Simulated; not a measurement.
# SiO2 (P3_221): Si_i (8-fold void), q = +1

How does the lattice of SiO2 (P3_221) respond to Si_i (8-fold void) at charge +1, and which states lie at the filling edge? The model is a cell of 72 host atoms with 1 Si put in.

Program: an electronic-structure code. Level of theory: plane-wave PAW DFT, PBEsol, HSE06 and PBE0; relaxation and single points of a defect supercell at fixed charge in a uniform background. Results are calculated unless marked as measured.

## 1. The structure

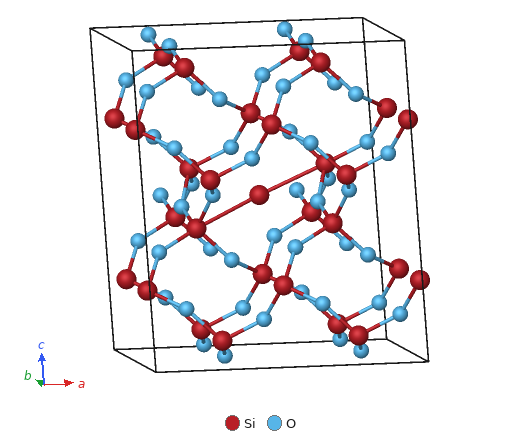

The cell as given, slightly off an axis (silicon red, oxygen blue). Some periodic images of atoms are drawn too.

The cell holds 73 atoms: 25 Si and 48 O. Its edges and angles: a = 9.896 Å, b = 9.896 Å, c = 10.882 Å, α = 90.0°, β = 90.0°, γ = 120.0°. It derives from SiO2 (space group P3_221). Nearest the centre at fractional (1.000, 0.174, 0.417): Si73 at 0.00 Å, O53 at 2.28 Å, O4 at 2.28 Å, O59 at 2.28 Å, O7 at 2.28 Å, O15 at 2.39 Å, O45 at 2.39 Å, Si11 at 2.48 Å. The cell carries charge +1.

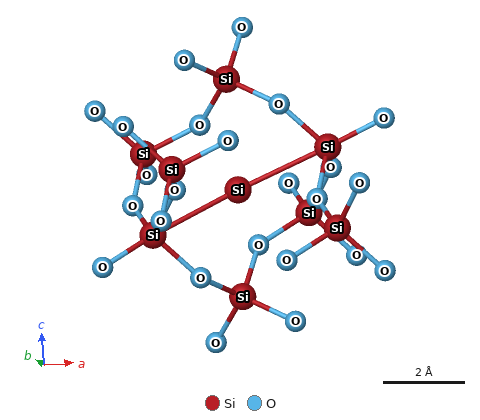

The atoms within 5 Å of the centre.

Coordinates:

```xyz
73
Lattice="9.8965 0.0000 0.0000 -4.9482 8.5706 0.0000 0.0000 0.0000 10.8825" Properties=species:S:1:pos:R:3 pbc="T T T"
Si   -1.1635    2.0152    1.8137
Si    1.3106    2.2701    0.0000
Si    2.3270    0.0000    3.6275
O    -1.0939    3.1405    2.9817
O     0.7926    3.6624    4.7954
O     0.3013    1.7677    1.1679
O     1.3802    1.1448    4.2733
O     2.7754    2.5176    0.6458
O     3.2668    0.6229    2.4595
Si   -1.1635    2.0152    7.2550
Si    1.3106    2.2701    5.4412
Si    2.3270    0.0000    9.0687
O    -1.0939    3.1405    8.4229
O     0.7926    3.6624   10.2367
O     0.3013    1.7677    6.6092
O     1.3802    1.1448    9.7145
O     2.7754    2.5176    6.0870
O     3.2668    0.6229    7.9008
Si   -3.6376    6.3005    1.8137
Si   -1.1635    6.5554    0.0000
Si   -0.1471    4.2853    3.6275
O    -3.5680    7.4258    2.9817
O    -1.6815    7.9477    4.7954
O    -2.1728    6.0530    1.1679
O    -1.0939    5.4301    4.2733
O     0.3013    6.8029    0.6458
O     0.7926    4.9082    2.4595
Si   -3.6376    6.3005    7.2550
Si   -1.1635    6.5554    5.4412
Si   -0.1471    4.2853    9.0687
O    -3.5680    7.4258    8.4229
O    -1.6815    7.9477   10.2367
O    -2.1728    6.0530    6.6092
O    -1.0939    5.4301    9.7145
O     0.3013    6.8029    6.0870
O     0.7926    4.9082    7.9008
Si    3.7848    2.0152    1.8137
Si    6.2589    2.2701    0.0000
Si    7.2752    0.0000    3.6275
O     3.8543    3.1405    2.9817
O     5.7409    3.6624    4.7954
O     5.2495    1.7677    1.1679
O     6.3284    1.1448    4.2733
O     7.7236    2.5176    0.6458
O     8.2150    0.6229    2.4595
Si    3.7848    2.0152    7.2550
Si    6.2589    2.2701    5.4412
Si    7.2752    0.0000    9.0687
O     3.8543    3.1405    8.4229
O     5.7409    3.6624   10.2367
O     5.2495    1.7677    6.6092
O     6.3284    1.1448    9.7145
O     7.7236    2.5176    6.0870
O     8.2150    0.6229    7.9008
Si    1.3106    6.3005    1.8137
Si    3.7848    6.5554    0.0000
Si    4.8011    4.2853    3.6275
O     1.3802    7.4258    2.9817
O     3.2668    7.9477    4.7954
O     2.7754    6.0530    1.1679
O     3.8543    5.4301    4.2733
O     5.2495    6.8029    0.6458
O     5.7409    4.9082    2.4595
Si    1.3106    6.3005    7.2550
Si    3.7848    6.5554    5.4412
Si    4.8011    4.2853    9.0687
O     1.3802    7.4258    8.4229
O     3.2668    7.9477   10.2367
O     2.7754    6.0530    6.6092
O     3.8543    5.4301    9.7145
O     5.2495    6.8029    6.0870
O     5.7409    4.9082    7.9008
Si    9.0367    1.4892    4.5344
```

Known beforehand: the electronic dielectric constant, (2.49, 2.49, 2.52), and the static one, (4.63, 4.63, 4.85), from a response run on this crystal (DFPT, PBEsol) at that run's own cell.

The cell's shortest repeat is 9.9 Å.

The total moment is held at 1 μB.

## 2. Relaxing the atoms, PBEsol

Each atom starts 0.05 Å or so off its site in a random direction: a symmetric start keeps its symmetry, and would miss off-centre moves and Jahn–Teller distortions. Forces are taken at one point at (¼, ¼, ¼). The cell holds 1 electron fewer than the neutral one, with a uniform background that keeps it neutral on the whole. The electron count is odd, so at least one spin is unpaired; this run locks the moment at 1 μB.

Contents of qp1_M1.relax/input.yaml:

```yaml
crystal:
  lattice:
    - [4.94823701, 0.0, 0.0]
    - [-2.4741185, 4.28529895, 0.0]
    - [0.0, 0.0, 5.44124108]
  atoms:
    - { symbol: Si, position: [0.0, 0.470263, 0.333333] }
    - { symbol: Si, position: [0.529737, 0.529737, 0.0] }
    - { symbol: Si, position: [0.470263, 0.0, 0.666667] }
    - { symbol: O, position: [0.145358, 0.732865, 0.547981] }
    - { symbol: O, position: [0.587508, 0.854642, 0.881314] }
    - { symbol: O, position: [0.267135, 0.412492, 0.214648] }
    - { symbol: O, position: [0.412492, 0.267135, 0.785352] }
    - { symbol: O, position: [0.854642, 0.587508, 0.118686] }
    - { symbol: O, position: [0.732865, 0.145358, 0.452019] }
  supercell: [2, 2, 2]
  defects:
    - { interstitial: { symbol: Si, position: [1.0, 0.173757, 0.416667] } }
total_charge: 1
basis:
  ecutwfc: 420
  xc_grid: 2
hamiltonian:
  xc: pbesol
  pseudopotentials: { kind: paw, paw: { folder: soft_1 }, xc_functional: pbe }
kpoints:
  mp_grid: { grid: [1, 1, 1], shift: [0.25, 0.25, 0.25] }
magnetization:
  spin_polarized: true
  initial_magnetization: 1
  spin_locking: { lock_magnetization: hard }
scf:
  occupations: { method: fixed }
  max_iter: 100
output:
  forces: true
  charged_corrections:
    epsilon: [2.49, 2.49, 2.52]
    static_epsilon: [4.63, 4.63, 4.85]
    defect_position: [1.0, 0.17373, 0.416667]
relax:
  f_tol: 0.02
  max_steps: 60
  random_displacement: { amplitude: 0.05, seed: 2108 }
checkpoint:
  write: "../qp1_M1.relax.run"
  compress: false
  write_wavefunctions: true
  write_every: 100000
```

The run is started by

```bash
dft run input.yaml --threads 8 --pin off --max-ram 18841MiB --backend cpu --events-out ev --progress --plain --runs-dir out
```

Numbers of over 12 decimals in the logs are rounded to 6 here.

The log of the run:

```text
[... repeated set-up lines and file paths are left out, and long positions are rounded to six places ...]
Engine: dft, aarch64-unknown-linux-gnu
Pseudopotentials: kind: paw
Pseudopotential: Si, paw, valence charge 4, recommended cutoff 420 eV (normal), soft_1/Si.paw
Pseudopotential: O, paw, valence charge 6, recommended cutoff 420 eV (normal), soft_1/O.paw
Functional definition: PBEsol
  exchange = pbesol_x
  correlation = pbesol_c
Crystal: 73 atoms, lattice volume = 923.038 Å³
Basis set: ecut = 420 eV, 18049 PW (Γ), exchange–correlation on 144×144×150 points (8 copies of the dense FFT grid, shifted against one another)
Bands: 267, of which v1, the nominal top of the filled ones, is band 194 counted from 1 (193 counted from 0)
Symmetry: 1 space group operations
k-points: 1
Non-local potential: Si, projectors of the file, l = 0: 2, l = 1: 2, l = 2: 1
Non-local potential: O, projectors of the file, l = 0: 2, l = 1: 2, l = 2: 1
PAW form: soft (Blöchl's): semilocal exchange-correlation on the pseudo side does not see the compensation charge
PAW frozen core: Si, regenerated for the run's functional, and the local potential with it (the file was generated under x = pbe(κ = 0.804, μ = 0.219515), c = pbe(β = 0.066725))
PAW frozen core: O, regenerated for the run's functional, and the local potential with it (the file was generated under x = pbe(κ = 0.804, μ = 0.219515), c = pbe(β = 0.066725))
PAW one-centre angular grid: Si, 110 points (default); XC on 64 Gauss nodes
PAW one-centre angular grid: O, 110 points (default); XC on 64 Gauss nodes
Initial density: superposition of atomic densities (chi_scale 0.1, normalization cell, long waves kept (reshape's long-wave potential 0.28 eV rms))
Starting moments: Σ|m| = 1 μB on 73 of 73 sites
Initial wavefunctions: pseudopotential atomic-orbital guess
Functional: x = pbesol(κ = 0.804, μ = 0.123457), c = pbesol(β = 0.046)
SCF iter   1: F=—  HF=-42573.986534 eV  |F-HF|=—  |Δ(HF+E_count)|=         —  Δρ=6.31e-2 (↑6.27e-2 ↓6.31e-2)  dr2=1.32e2  dr2_m=1.41e-1  M=1.000 μB ∫|m|=1.036 μB  β_m=0.30  ethr=3.10e-3  ⟨swp⟩=5.0  Hψ=1744  notcnv=0  defer=142
preconditioner: auto → Resta (q_TF=auto, 2.360 Å⁻¹)  ε∞=3.2  [insulator: Δε(μ)=1.051 eV  Ē_g=14.022 eV  n_scr=212 (ndim 8)  ℏωp=20.8 eV  f_vac=0.005  ε∞_Penn≈3.2]
spin=Collinear: Resta preconditioning applied to the charge; magnetization (m = ρ↑ − ρ↓) channel mixes plain (no charge-response kernel on spin).
SCF iter   2: F=—  HF=-42543.986672 eV  |F-HF|=—  |Δ(HF+E_count)|=    3.00e1  Δρ=2.96e-2 (↑2.95e-2 ↓2.96e-2)  dr2=3.06e1  dr2_m=7.32e-2  M=1.000 μB ∫|m|=1.034 μB  β_m=0.42  ethr=3.10e-3  ⟨swp⟩=3.0  Hψ=951  notcnv=0  defer=143
SCF iter   3: F=—  HF=-42536.846105 eV  |F-HF|=—  |Δ(HF+E_count)|=    7.14e0  Δρ=1.25e-2 (↑1.25e-2 ↓1.24e-2)  dr2=3.04e0  dr2_m=1.39e-2  M=1.000 μB ∫|m|=1.063 μB  β_m=0.68  ethr=3.10e-3  ⟨swp⟩=3.0  Hψ=843  notcnv=0  defer=143
SCF iter   4: F=—  HF=-42536.649482 eV  |F-HF|=—  |Δ(HF+E_count)|=   1.97e-1  Δρ=1.53e-3 (↑1.53e-3 ↓1.46e-3)  dr2=8.50e-2  dr2_m=2.83e-4  M=1.000 μB ∫|m|=1.079 μB  β_m=0.73  ethr=7.85e-4  ⟨swp⟩=4.0  Hψ=871  notcnv=0  defer=143
SCF iter   5: F=—  HF=-42536.692503 eV  |F-HF|=—  |Δ(HF+E_count)|=   4.30e-2  Δρ=8.49e-4 (↑8.37e-4 ↓8.49e-4)  dr2=2.24e-2  dr2_m=4.94e-5  M=1.000 μB ∫|m|=1.080 μB  β_m=0.72  ethr=2.20e-5  ⟨swp⟩=3.0  Hψ=843  notcnv=0  defer=143
SCF iter   6: F=—  HF=-42536.704801 eV  |F-HF|=—  |Δ(HF+E_count)|=   1.23e-2  Δρ=3.25e-4 (↑3.25e-4 ↓3.12e-4)  dr2=2.97e-3  dr2_m=1.14e-5  M=1.000 μB ∫|m|=1.080 μB  β_m=0.79  ethr=5.79e-6  ⟨swp⟩=3.0  Hψ=790  notcnv=0  defer=143
SCF iter   7: F=—  HF=-42536.707128 eV  |F-HF|=—  |Δ(HF+E_count)|=   2.33e-3  Δρ=1.17e-4 (↑1.17e-4 ↓1.15e-4)  dr2=3.83e-4  dr2_m=7.87e-7  M=1.000 μB ∫|m|=1.080 μB  β_m=0.73  ethr=7.67e-7  ⟨swp⟩=2.0  Hψ=857  notcnv=0  defer=143
SCF iter   8: F=—  HF=-42536.707360 eV  |F-HF|=—  |Δ(HF+E_count)|=   2.32e-4  Δρ=3.91e-5 (↑3.91e-5 ↓3.67e-5)  dr2=4.17e-5  dr2_m=1.50e-7  M=1.000 μB ∫|m|=1.080 μB  β_m=0.75  ethr=9.90e-8  ⟨swp⟩=2.0  Hψ=784  notcnv=0  defer=143
SCF iter   9: F=-42536.707435 eV  HF=-42536.707428 eV  |F-HF|=7.40e-6  |Δ(HF+E_count)|=   6.78e-5  Δρ=1.04e-5 (↑1.04e-5 ↓1.02e-5)  dr2=3.52e-6  dr2_m=8.90e-9  M=1.000 μB ∫|m|=1.080 μB  ethr=2.58e-9  ⟨swp⟩=4.5  Hψ=1608  notcnv=0
SCF 1 converged in 9 iterations: F = -42536.707435 eV  dr2 = 3.52e-6
  greatest PAW one-centre occupation: 0.871 electrons in one spin orbital (limit 2), on the O atom at site 6 (counted from 0), in its partial waves of l = 0
relax step   1: F+E_penalty+E_count = -42536.70743527 eV  Δ(F+E_penalty+E_count) = +0.000e0 eV  max|allowed force component| = 4.600e0 eV/Å  Δτ_max = 0.0000 Å  (9 SCF iters, dr2 threshold 1.00e-5 eV, accepted)
[... the SCF cycles and remarks between the steps are left out from here to the last step ...]
relax step   2: F+E_penalty+E_count = -42538.89644578 eV  Δ(F+E_penalty+E_count) = -2.189e0 eV  max|allowed force component| = 2.774e0 eV/Å  Δτ_max = 0.0581 Å  (7 SCF iters, dr2 threshold 1.00e-4 eV, accepted)
relax step   3: F+E_penalty+E_count = -42540.65828289 eV  Δ(F+E_penalty+E_count) = -1.762e0 eV  max|allowed force component| = 4.903e-1 eV/Å  Δτ_max = 0.2000 Å  (6 SCF iters, dr2 threshold 1.00e-4 eV, accepted)
relax step   4: F+E_penalty+E_count = -42540.62914567 eV  Δ(F+E_penalty+E_count) = +2.914e-2 eV  max|allowed force component| = 9.705e-1 eV/Å  Δτ_max = 0.2000 Å  (7 SCF iters, dr2 threshold 1.50e-5 eV, rejected (line search))
relax step   5: F+E_penalty+E_count = -42540.82884043 eV  Δ(F+E_penalty+E_count) = -1.706e-1 eV  max|allowed force component| = 3.336e-1 eV/Å  Δτ_max = 0.1000 Å  (10 SCF iters, accepted)
relax step   6: F+E_penalty+E_count = -42540.86975038 eV  Δ(F+E_penalty+E_count) = -4.091e-2 eV  max|allowed force component| = 2.807e-1 eV/Å  Δτ_max = 0.1000 Å  (8 SCF iters, dr2 threshold 6.96e-6 eV, accepted)
relax step   7: F+E_penalty+E_count = -42540.84717742 eV  Δ(F+E_penalty+E_count) = +2.257e-2 eV  max|allowed force component| = 4.540e-1 eV/Å  Δτ_max = 0.0952 Å  (6 SCF iters, dr2 threshold 3.65e-5 eV, rejected (line search))
relax step   8: F+E_penalty+E_count = -42540.88861366 eV  Δ(F+E_penalty+E_count) = -1.886e-2 eV  max|allowed force component| = 1.166e-1 eV/Å  Δτ_max = 0.0457 Å  (9 SCF iters, accepted)
relax step   9: F+E_penalty+E_count = -42540.90202246 eV  Δ(F+E_penalty+E_count) = -1.341e-2 eV  max|allowed force component| = 7.103e-2 eV/Å  Δτ_max = 0.0750 Å  (8 SCF iters, dr2 threshold 2.34e-6 eV, accepted)
relax step  10: F+E_penalty+E_count = -42540.90453710 eV  Δ(F+E_penalty+E_count) = -2.515e-3 eV  max|allowed force component| = 1.620e-1 eV/Å  Δτ_max = 0.0276 Å  (7 SCF iters, dr2 threshold 8.70e-7 eV, accepted)
relax step  11: F+E_penalty+E_count = -42540.90780875 eV  Δ(F+E_penalty+E_count) = -3.272e-3 eV  max|allowed force component| = 4.696e-2 eV/Å  Δτ_max = 0.0303 Å  (6 SCF iters, dr2 threshold 9.74e-6 eV, accepted)
relax step  12: F+E_penalty+E_count = -42540.90904155 eV  Δ(F+E_penalty+E_count) = -1.233e-3 eV  max|allowed force component| = 2.617e-2 eV/Å  Δτ_max = 0.0146 Å  (8 SCF iters, accepted)
relax step  13: F+E_penalty+E_count = -42540.90960326 eV  Δ(F+E_penalty+E_count) = -5.617e-4 eV  max|allowed force component| = 2.609e-2 eV/Å  Δτ_max = 0.0150 Å  (8 SCF iters, accepted)
relax step  14: F+E_penalty+E_count = -42540.90959208 eV  Δ(F+E_penalty+E_count) = +1.118e-5 eV  max|allowed force component| = 3.061e-2 eV/Å  Δτ_max = 0.0066 Å  (7 SCF iters, rejected (line search))
SCF iter   1: F=—  HF=-42540.911126 eV  |F-HF|=—  |Δ(HF+E_count)|=         —  Δρ=1.85e-4 (↑1.85e-4 ↓1.83e-4)  dr2=7.87e-4  dr2_m=5.48e-6  M=1.000 μB ∫|m|=1.091 μB  β_m=0.30  ethr=2.03e-6  ⟨swp⟩=5.0  Hψ=1061  notcnv=0  defer=143
SCF iter   2: F=—  HF=-42540.910991 eV  |F-HF|=—  |Δ(HF+E_count)|=   1.36e-4  Δρ=1.34e-4 (↑1.34e-4 ↓1.34e-4)  dr2=4.18e-4  dr2_m=2.88e-6  M=1.000 μB ∫|m|=1.091 μB  β_m=0.65  ethr=2.03e-7  ⟨swp⟩=2.0  Hψ=734  notcnv=0  defer=143
SCF iter   3: F=—  HF=-42540.910901 eV  |F-HF|=—  |Δ(HF+E_count)|=   8.98e-5  Δρ=4.92e-5 (↑4.90e-5 ↓4.92e-5)  dr2=6.20e-5  dr2_m=3.09e-8  M=1.000 μB ∫|m|=1.091 μB  β_m=0.53  ethr=1.08e-7  ⟨swp⟩=2.0  Hψ=787  notcnv=0  defer=137
SCF iter   4: F=—  HF=-42540.909870 eV  |F-HF|=—  |Δ(HF+E_count)|=   1.03e-3  Δρ=1.55e-5 (↑1.54e-5 ↓1.55e-5)  dr2=5.13e-6  dr2_m=1.30e-8  M=1.000 μB ∫|m|=1.091 μB  β_m=0.77  ethr=1.60e-8  ⟨swp⟩=2.0  Hψ=681  notcnv=0  defer=135
SCF iter   5: F=—  HF=-42540.909870 eV  |F-HF|=—  |Δ(HF+E_count)|=   2.27e-7  Δρ=6.09e-6 (↑5.87e-6 ↓6.09e-6)  dr2=1.02e-6  dr2_m=2.19e-9  M=1.000 μB ∫|m|=1.091 μB  β_m=0.77  ethr=1.33e-9  ⟨swp⟩=2.0  Hψ=787  notcnv=0  defer=135
SCF iter   6: F=—  HF=-42540.909869 eV  |F-HF|=—  |Δ(HF+E_count)|=   1.39e-7  Δρ=2.60e-6 (↑2.60e-6 ↓2.53e-6)  dr2=1.86e-7  dr2_m=2.57e-10  M=1.000 μB ∫|m|=1.091 μB  β_m=0.67  ethr=2.64e-10  ⟨swp⟩=2.0  Hψ=787  notcnv=0  defer=135
SCF iter   7: F=-42540.909869 eV  HF=-42540.909869 eV  |F-HF|=3.11e-9  |Δ(HF+E_count)|=   2.33e-8  Δρ=9.16e-7 (↑8.96e-7 ↓9.16e-7)  dr2=2.32e-8  dr2_m=7.21e-11  M=1.000 μB ∫|m|=1.091 μB  ethr=2.58e-11  ⟨swp⟩=4.0  Hψ=1596  notcnv=0
SCF 15 converged in 7 iterations: F = -42540.909869 eV  dr2 = 2.32e-8
relax step  15: F+E_penalty+E_count = -42540.90986945 eV  Δ(F+E_penalty+E_count) = -2.662e-4 eV  max|allowed force component| = 3.652e-3 eV/Å  Δτ_max = 0.0032 Å  (7 SCF iters, accepted)
NSCF: frozen V_eff on 1 k-points
the band table was solved once a step of the walk had ended and its energy, with any forces and stress, was formed, with the checks that follow a solve (2874 applications of the Hamiltonian). They found nothing against the state; [...]
SCF converged after 7 iterations
Stability checked in part: among states of this total moment the steps that led to this state did not find it unstable. No probe was made; neither looks for a lower state of another moment (fixed_total_moment; see scf.lower_state_search)
Magnetization: 1.0000 μB (194.0000 up, 193.0000 down)
Absolute magnetization: 1.0953 μB (∫|ρ↑−ρ↓|, with the PAW one-centre terms)
Spin contamination: 0.0051 ħ² per cell (⟨S²⟩ above its minimum at these occupations)
Per-site moments (μB) at R_I (Å): [(0.000401707, 0.660193), (4.044430883528744e-6, 0.666485), (0.00126019, 0.664764), [... 70 left out ...]
Free energy (F): -42540.909869 eV
Harris-Foulkes:  -42540.909869 eV  (|F-HF|=3.11e-9)
Internal energy: -42540.909869 eV  (E = F + TS)
E sigma→0 (E₀):  -42540.909869 eV
Fermi energy:    5.857968 (↑ 5.857968, ↓ 3.726127) eV
--- Per-component energies (eV) ---
  E_band       = -1650.732127
  E_kinetic    = 9320.942838
  E_local      = -23307.044256  (includes V_loc(G=0)·N_el)
  E_nonlocal   = 3080.002138
  E_hartree    = 8505.140081
  E_xc         = -4808.436992
  E_vxc        = -5571.806614  (∫ρ·V_xc dr)
  E_paw        = -20028.837112  (= ΣΔE_a)
  E_vpaw       = -2183.146157  (= ΣTr[D̂ρ^β])
  E_aug_tail   = 0.039969  (compensation charges beyond the density's cutoff)
  E_ewald      = -15305.199374
  E_core_change = 2.482837  (= ΣΔE_core)
  E_smearing   = -0.000000  (= −TS)
  E_closure    = 0.000000  (closes the sum)
  E_deformation_potential = 11.939890  (in the stress; not in F)
  Σ components = -42540.909869   (vs F -42540.909869, Δ=0.00e0)
--- Forces (eV/Å), atoms counted from 1 ---
  atom   1  Si    -0.00061426    -0.00284254    -0.00135316
  atom   2  Si     0.00087181    -0.00046804    -0.00001298
  [... 1 atom left out ...]
  atom   4  O     -0.00007088     0.00109611     0.00071232
  atom   5  O     -0.00095994     0.00096979    -0.00089454
  [... 1 atom left out ...]
  atom   7  O      0.00129172    -0.00112333     0.00056300
  [... 3 atoms left out ...]
  atom  11  Si    -0.00061892     0.00082501    -0.00114189
  [... 3 atoms left out ...]
  atom  15  O     -0.00156909    -0.00096421     0.00082554
  [... 23 atoms left out ...]
  atom  39  Si    -0.00181949    -0.00035417     0.00046248
  [... 5 atoms left out ...]
  atom  45  O      0.00212550     0.00106218     0.00040226
  [... 7 atoms left out ...]
  atom  53  O     -0.00098128     0.00077478    -0.00041605
  [... 5 atoms left out ...]
  atom  59  O      0.00161340    -0.00258635    -0.00063079
  [... 13 atoms left out ...]
  atom  73  Si    -0.00126896     0.00068528    -0.00101578
  max |Σ_I F_I| component: 4.24e-6 eV/Å
--- Charged-cell corrections in eV (Makov–Payne, q = +1.000 e, ε = [4.630, 4.630, 4.850]) ---
  F (periodic)     = -42540.909869  (uncorrected; the corrections below are reported, never added to it)
  E_corr1          = +0.446651  (monopole, q²α_M/2ε̄L, of the cell on which ε is isotropic)
  F Makov-Payne    = -42540.463218  (F + E_corr1; no measured alignment; for a localised charge, not one spread in a band: unchecked)
  no potential alignment in this run, which stands beside a crystal: run the host's input off dft write-host-input, and read the two finished runs by dft place-levels (neither reads a slab, a wire or a sheet, whose cell leaves a vacuum)
--- Band table (eV) ---
  k-point 0 ↑: bands = ["-17.1370", "-16.9168", "-16.5328", "-16.3698", [... 259 left out ...] "14.1330", "14.1822", "14.2071", "14.2489"]
  k-point 0 ↓: bands = ["-17.1071", "-16.9011", "-16.5156", "-16.3622", [... 259 left out ...] "14.1531", "14.2146", "14.2239", "14.2614"]
--- Relaxed structure (15 steps of the walk, 12 accepted, 0 SCFs on fresh bases) ---
  F+E_penalty+E_count = -42540.90986945 eV   max|allowed force component| = 3.652e-3 eV/Å
  atoms:
    - { symbol: Si, position: [-0.015851, 0.223573, 0.158190] }
    - { symbol: Si, position: [0.256624, 0.264807, 0.000386] }
    [... 1 atom left out ...]
    - { symbol: O, position: [0.068497, 0.337840, 0.287385] }
    - { symbol: O, position: [0.321136, 0.431880, 0.430769] }
    [... 1 atom left out ...]
    - { symbol: O, position: [0.240330, 0.131336, 0.404152] }
    [... 3 atoms left out ...]
    - { symbol: Si, position: [0.281300, 0.270081, 0.503310] }
    [... 3 atoms left out ...]
    - { symbol: O, position: [0.166000, 0.230462, 0.626338] }
    [... 23 atoms left out ...]
    - { symbol: Si, position: [0.718661, -0.011601, 0.330864] }
    [... 5 atoms left out ...]
    - { symbol: O, position: [0.834239, 0.064574, 0.208254] }
    [... 7 atoms left out ...]
    - { symbol: O, position: [0.931951, 0.269712, 0.546992] }
    [... 5 atoms left out ...]
    - { symbol: O, position: [0.759868, 0.890997, 0.429948] }
    [... 13 atoms left out ...]
    - { symbol: Si, position: [0.000635, 0.182251, 0.417236] }
```

Run time: 2.4 min. Hardware: 8 threads of Arm Neoverse V2, shared host; peak memory 2.7 GiB.

(Continued in part 2 of 3.)

[Logs are printed without paths, hosts, clocks, repeated set-up lines and the standing remarks that a program may print on its own settings, such as how far it seeks lower states.]

[Hosts, paths, dates, database ids (printed as entryN), source tags and the programs' standing remarks are cut or masked in the printed files.]

[A defect's name tells the site on which it was built; relaxed atoms can leave that site.]

[For some hosts the program warned that the k-mesh of the response run may be too coarse for force constants and the static dielectric constant; such warnings are not shown here.]
